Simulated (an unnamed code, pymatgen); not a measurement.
# Lattice constants of Cu: measured and computed

Copper (Cu), cubic, space group Fm3̄m (No. 225); a = 3.613 Å, as measured (doi:10.1007/BF01174717). The cell and the atoms were relaxed at zero pressure with eight functionals in the unnamed code.

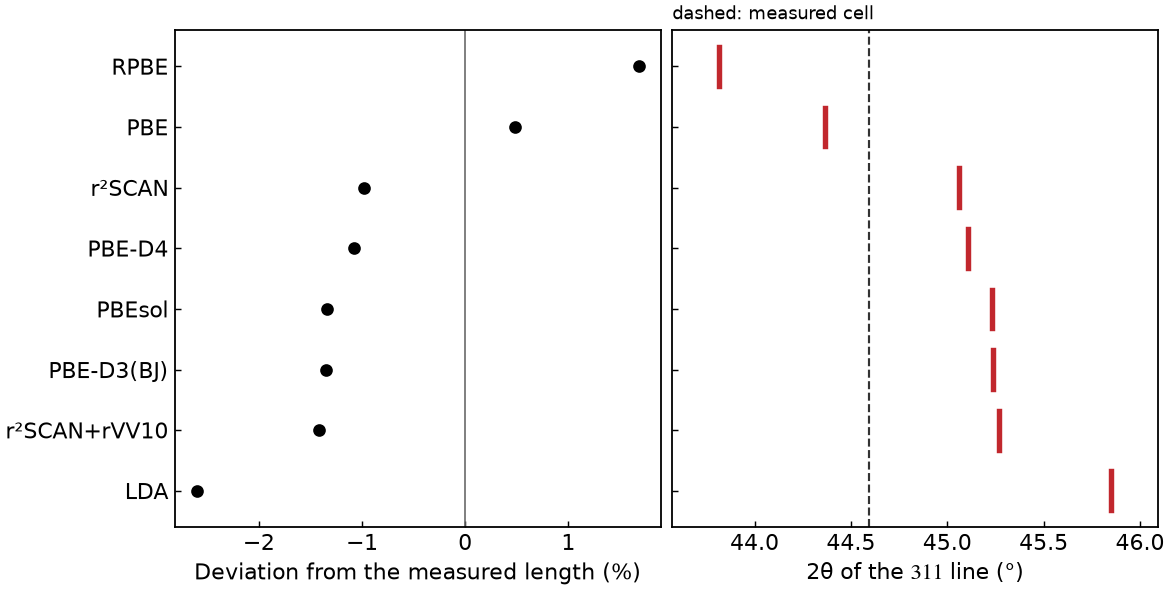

PBE comes closest to the measured volume (+1.5 %); LDA gives the smallest cell (−7.6 %) and RPBE the largest (+5.1 %). LDA, PBEsol and PBE follow in their usual order: LDA binds most strongly, PBE least. The dispersion correction in PBE-D3(BJ) makes the cell's volume 5.4 % smaller than with PBE alone. In a powder pattern that matters: with X-rays of 0.8266 Å the (311) line stands at 44.59° for the measured cell and between 43.82° and 45.85° for the computed ones, a smaller cell giving the larger angle. The computed cells leave out thermal expansion and zero-point motion, which usually make a real cell slightly larger; it was measured at 293 K.

| functional | a (Å) | volume (%) |
| --- | --- | --- |
| measured | 3.613 |  |
| LDA | 3.519 | −7.6 |
| r²SCAN+rVV10 | 3.562 | −4.2 |
| PBE-D3(BJ) | 3.564 | −4.0 |
| PBEsol | 3.564 | −4.0 |
| PBE-D4 | 3.574 | −3.2 |
| r²SCAN | 3.577 | −2.9 |
| PBE | 3.631 | +1.5 |
| RPBE | 3.674 | +5.1 |

Wall times of the underlying runs (Cu), all on 3 threads of Intel Xeon at 2.80GHz (Skylake/Cascade Lake), shared host:

| program | run | level | atoms | k-mesh | cutoff | wall time |
| --- | --- | --- | --- | --- | --- | --- |
| pymatgen | X-ray powder pattern | – | – | – | – | 4.6 s |
| unnamed code | cell relaxation | PBE, spin-polarised | 1 | 16×16×16 | 420 eV | 33 s |
| unnamed code | cell relaxation | LDA, spin-polarised | 1 | 16×16×16 | 420 eV | 43 s |
| unnamed code | cell relaxation | PBEsol, spin-polarised | 1 | 16×16×16 | 420 eV | 40 s |
| unnamed code | cell relaxation | PBE-D3(BJ), spin-polarised | 1 | 16×16×16 | 420 eV | 58 s |
| unnamed code | cell relaxation | PBE-D4, spin-polarised | 1 | 16×16×16 | 420 eV | 82 s |
| unnamed code | cell relaxation | RPBE, spin-polarised | 1 | 16×16×16 | 420 eV | 64 s |
| unnamed code | cell relaxation | r2SCAN, spin-polarised | 1 | 16×16×16 | 500 eV | 91 s |
| unnamed code | cell relaxation | r2SCAN+rVV10, spin-polarised | 1 | 16×16×16 | 500 eV | 2.6 min |
